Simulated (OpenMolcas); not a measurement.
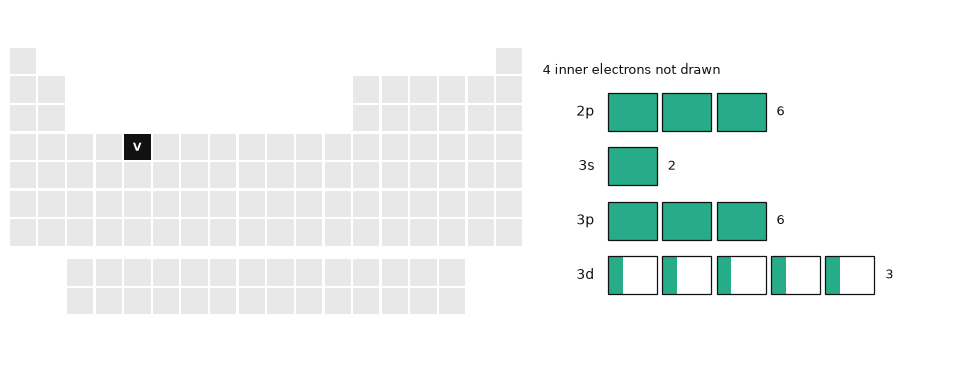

*Left, the place of vanadium in the periodic table; right, the outer shells of the leading configuration of the lowest level: a box for each of the 2l + 1 orbitals, shaded by the share of the shell that is filled, with the electron count at the right.*

Multiconfigurational calculation: V²⁺ (part 1 of 2)

- system: V²⁺, among 3 point charges of −1.5 e at 1.91 Å, trigonal planar (D3h), whose field is part of the energies.
- method: state-averaged CASSCF, active space 3 electrons in the shell 3d, basis ANO-RCC-VDZP, DKH2 scalar Hamiltonian, spin-orbit coupling by RASSI with atomic mean-field integrals (OpenMolcas)

### The input
```
&GATEWAY
Coord
1

V 0.0 0.0 0.0
Basis=ANO-RCC-VDZP
Group=NoSym
NoMove
AngMom=0.0 0.0 0.0
AMFI
XField
3 Angstrom 0
1.910000 0.000000 0.000000 -1.500000
-0.955000 1.654109 0.000000 -1.500000
-0.955000 -1.654109 0.000000 -1.500000
&SEWARD
&RASSCF
FileOrb=start.orb
Symmetry=1
Spin=4
nActEl=3 0 0
Inactive=9
Ras2=5
CIRoot=10 10 1
SDav=10
CIMx=300
Iter=120 100
PrWF=0.3
OrbListing=Nothing
MaxOrb=0
>>> COPY $Project.JobIph JOB001
&RASSCF
FileOrb=start.orb
Symmetry=1
Spin=2
nActEl=3 0 0
Inactive=9
Ras2=5
CIRoot=40 40 1
SDav=40
CIMx=300
Iter=120 100
PrWF=0.3
OrbListing=Nothing
MaxOrb=0
>>> COPY $Project.JobIph JOB002
&RASSI
NrOfJobIphs=2 10 40
1 2 3 4 5 6 7 8 9 10
1 2 3 4 5 6 7 8 9 10 11 12 13 14 15 16 17 18 19 20 21 22 23 24 25 26 27
28 29 30 31 32 33 34 35 36 37 38 39 40
IphNames
JOB001
JOB002
EJob
SpinOrbit
DIPRint=1.0
SOCoupling=1000.0
Subsets=2
Property=9
'ANGMOM' 1 'ANGMOM' 2 'ANGMOM' 3 'MLTPL  1' 1 'MLTPL  1' 2 'MLTPL  1' 3
'AMFI' 1 'AMFI' 2 'AMFI' 3
SOProperty=3
'ANGMOM' 1 'ANGMOM' 2 'ANGMOM' 3
```

The file start.orb holds starting orbitals from an earlier step. A driver script formed the levels outside the program, from RASSI's spin-orbit matrix and the active-space energies, averaged over the components of each term or state.

Hardware: 1 thread of Arm Neoverse V2, 24 GiB of memory available, shared host.

Launched with:
```bash
OMP_NUM_THREADS=1 MOLCAS_MEM=1689 MOLCAS_PROJECT=a pymolcas a.inp > a.log  # once for each step of the input, in one work folder
```

### The program's output (extracts)
```
--- SEWARD ---
Basis set label: V.ANO-RCC...5S4P2D1F.

      Electronic valence basis set:
      ------------------
      Associated Effective Charge  23.000000 au
      Associated Actual Charge     23.000000 au
      Nuclear Model: Point charge

      Shell  nPrim  nBasis  Cartesian Spherical Contaminant
         s      21       5        X
         p      15       4        X
         d      10       2                 X
         f       6       1                 X
                  Relativistic Douglas-Kroll-Hess integrals:
                    - DKH order of Hamiltonian: 2
                    - DKH order of Properties : 0
                  Atomic mean-field integrals
--- RASSCF ---
Wave function specifications:
      -----------------------------

      Number of closed shell electrons          18
      Number of electrons in active shells       3
      Max number of holes in RAS1 space          0
      Max nr of electrons in RAS3 space          0
      Number of inactive orbitals                9
      Number of active orbitals                  5
      Number of secondary orbitals              20
      Spin quantum number                      1.5
      State symmetry                             1
Orbital specifications:
      -----------------------

      Symmetry species                           1
                                                 a
      Frozen orbitals                            0
      Inactive orbitals                          9
      Active orbitals                            5
      RAS1 orbitals                              0
      RAS2 orbitals                              5
      RAS3 orbitals                              0
      Secondary orbitals                        20
      Deleted orbitals                           0
      Number of basis functions                 34
      Number of CSFs                            10
      Number of root(s) required                10
      Iter CI   SX   CI       RASSCF       Energy    max ROT     max BLB   max BLB  Level Ln srch  Step   QN
          iter iter root      energy       change     param      element    value   shift minimum  type update
 Nr of preliminary CI iterations:   1
        1   1    7    0  -949.85481416    0.00E+00  -1.07E-01*   7  20 1 -1.38E-01*  0.53   0.00    SX    NO
        2   1    8    0  -949.90596371   -5.11E-02* -6.37E-02    9  22 1  7.43E-02*  0.62   0.00    SX    NO
        3   1    7    0  -949.91263828   -6.67E-03*  4.10E-02   12  15 1 -1.61E-02*  0.60   0.00    SX    NO
        4   1    7    0  -949.91456810   -1.93E-03* -2.85E-02   12  15 1 -1.11E-02*  0.60   0.00    SX    NO
        5   1    7    0  -949.91534820   -7.80E-04* -3.89E-02   12  15 1 -7.74E-03*  0.60   2.50    LS   YES
        6   1    7    0  -949.91591575   -5.68E-04* -1.80E-02    9  22 1 -5.80E-03*  0.60   1.48    LS   YES
        7   1    7    0  -949.91598305   -6.73E-05* -7.36E-03    9  22 1 -8.42E-03*  0.59   1.04    QN   YES
        8   1    7    0  -949.91606950   -8.65E-05* -5.71E-03    9  22 1 -1.91E-03*  0.59   1.79    LS   YES
        9   1    7    0  -949.91609030   -2.08E-05*  2.38E-03    7  20 1  3.33E-03*  0.60   1.02    QN   YES
       10   1    6    0  -949.91610297   -1.27E-05*  8.41E-04    9  22 1  6.41E-04*  0.59   1.15    QN   YES
       11   1    5    0  -949.91610417   -1.20E-06*  4.73E-04   14  27 1  1.89E-04*  0.59   1.56    LS   YES
       12   1    5    0  -949.91610435   -1.80E-07* -2.31E-04    7  20 1 -2.34E-04*  0.59   1.00    QN   YES
       13   1    5    0  -949.91610449   -1.37E-07* -7.36E-05    8  21 1 -6.40E-05   0.59   1.33    QN   YES
       14   1    4    0  -949.91610450   -1.14E-08* -1.43E-05    9  22 1 -7.38E-06   0.59   1.06    QN   YES
       15   1    4    0  -949.91610450   -3.42E-10   8.50E-06    8  10 1 -2.19E-06   0.59   1.45    QN   YES
      Convergence after 15 iterations
       16   1    4    0  -949.91610450   -5.49E-11   8.50E-06    9  19 1  8.90E-07   0.59   1.45    QN   YES
      Natural orbitals and occupation numbers for root  1
      sym 1:   0.145314   0.145314   0.854686   0.854686   1.000000
      Natural orbitals and occupation numbers for root  2
      sym 1:   0.500000   0.500000   1.000000   0.500000   0.500000
      Natural orbitals and occupation numbers for root  3
      sym 1:   0.500000   0.500000   1.000000   0.500000   0.500000
::    RASSCF root number  1 Total energy:   -949.95601635
::    RASSCF root number  2 Total energy:   -949.95234541
::    RASSCF root number  3 Total energy:   -949.95224676
::    RASSCF root number  4 Total energy:   -949.93652965
::    RASSCF root number  5 Total energy:   -949.93652965
::    RASSCF root number  6 Total energy:   -949.93251319
::    RASSCF root number  7 Total energy:   -949.93251319
::    RASSCF root number  8 Total energy:   -949.88232437
::    RASSCF root number  9 Total energy:   -949.84001321
::    RASSCF root number 10 Total energy:   -949.84001321
--- RASSCF ---
Wave function specifications:
      -----------------------------

      Number of closed shell electrons          18
      Number of electrons in active shells       3
      Max number of holes in RAS1 space          0
      Max nr of electrons in RAS3 space          0
      Number of inactive orbitals                9
      Number of active orbitals                  5
      Number of secondary orbitals              20
      Spin quantum number                      0.5
      State symmetry                             1
Orbital specifications:
      -----------------------

      Symmetry species                           1
                                                 a
      Frozen orbitals                            0
      Inactive orbitals                          9
      Active orbitals                            5
      RAS1 orbitals                              0
      RAS2 orbitals                              5
      RAS3 orbitals                              0
      Secondary orbitals                        20
      Deleted orbitals                           0
      Number of basis functions                 34
      Number of CSFs                            40
      Number of root(s) required                40
      Iter CI   SX   CI       RASSCF       Energy    max ROT     max BLB   max BLB  Level Ln srch  Step   QN
          iter iter root      energy       change     param      element    value   shift minimum  type update
 Nr of preliminary CI iterations:   1
        1   1    7    0  -949.82412467    0.00E+00  -1.33E-02   10  23 1 -9.93E-03*  0.57   0.00    SX    NO
        2   1    7    0  -949.82530227   -1.18E-03* -3.59E-03    7  22 1 -1.30E-02*  0.56   0.00    SX    NO
        3   1    7    0  -949.82548154   -1.79E-04* -2.43E-03    7  22 1 -2.82E-03*  0.55   0.00    SX    NO
        4   1    7    0  -949.82552067   -3.91E-05* -1.42E-03    7  22 1 -1.75E-03*  0.55   0.00    SX    NO
        5   1    6    0  -949.82553129   -1.06E-05* -1.68E-03    7  22 1 -6.86E-04*  0.55   2.19    LS   YES
        6   1    6    0  -949.82553575   -4.46E-06* -4.07E-04    7  22 1  5.68E-04*  0.55   1.01    QN   YES
        7   1    5    0  -949.82553623   -4.87E-07* -2.57E-04    7  22 1  9.55E-05   0.55   1.63    LS   YES
        8   1    5    0  -949.82553632   -8.58E-08*  1.28E-04    9  20 1 -2.07E-04*  0.55   1.00    QN   YES
        9   1    5    0  -949.82553639   -6.78E-08* -6.71E-05    8  21 1 -2.47E-05   0.55   1.10    QN   YES
       10   1    5    0  -949.82553639   -6.89E-09   9.30E-05   12  15 1 -1.14E-05   0.55   2.17    QN   YES
      Convergence after 10 iterations
       11   1    5    0  -949.82553640   -4.03E-09   9.30E-05    8  21 1  6.28E-06   0.55   2.17    QN   YES
      Natural orbitals and occupation numbers for root  1
      sym 1:   0.071093   0.071093   0.950755   0.950755   0.956303
      Natural orbitals and occupation numbers for root  2
      sym 1:   0.200620   0.133041   1.647883   0.822393   0.196062
      Natural orbitals and occupation numbers for root  3
      sym 1:   0.200115   0.133524   0.822393   0.196062   1.647906
::    RASSCF root number  1 Total energy:   -949.89792888
::    RASSCF root number  2 Total energy:   -949.89714071
::    RASSCF root number  3 Total energy:   -949.89714070
::    RASSCF root number  4 Total energy:   -949.89168528
::    RASSCF root number  5 Total energy:   -949.89168528
::    RASSCF root number  6 Total energy:   -949.88492353
::    RASSCF root number  7 Total energy:   -949.88423548
::    RASSCF root number  8 Total energy:   -949.88422929
::    RASSCF root number  9 Total energy:   -949.88335271
::    RASSCF root number 10 Total energy:   -949.88335271
::    RASSCF root number 11 Total energy:   -949.88317316
::    RASSCF root number 12 Total energy:   -949.88317315
::    RASSCF root number 13 Total energy:   -949.87328783
::    RASSCF root number 14 Total energy:   -949.87328783
::    RASSCF root number 15 Total energy:   -949.86350735
::    RASSCF root number 16 Total energy:   -949.86350735
::    RASSCF root number 17 Total energy:   -949.85468237
::    RASSCF root number 18 Total energy:   -949.85413049
::    RASSCF root number 19 Total energy:   -949.85293064
::    RASSCF root number 20 Total energy:   -949.85293064
::    RASSCF root number 21 Total energy:   -949.84345823
::    RASSCF root number 22 Total energy:   -949.83927293
::    RASSCF root number 23 Total energy:   -949.83927293
::    RASSCF root number 24 Total energy:   -949.82917583
::    RASSCF root number 25 Total energy:   -949.82705315
::    RASSCF root number 26 Total energy:   -949.82705315
::    RASSCF root number 27 Total energy:   -949.80260694
::    RASSCF root number 28 Total energy:   -949.80260694
::    RASSCF root number 29 Total energy:   -949.78879274
::    RASSCF root number 30 Total energy:   -949.78489401
```

(Continued in part 2.) Outcome of the run: converged.

Run time: the OpenMolcas run behind this needed 9.6 s of wall time on one thread of Arm Neoverse V2. The machine was shared with other jobs.
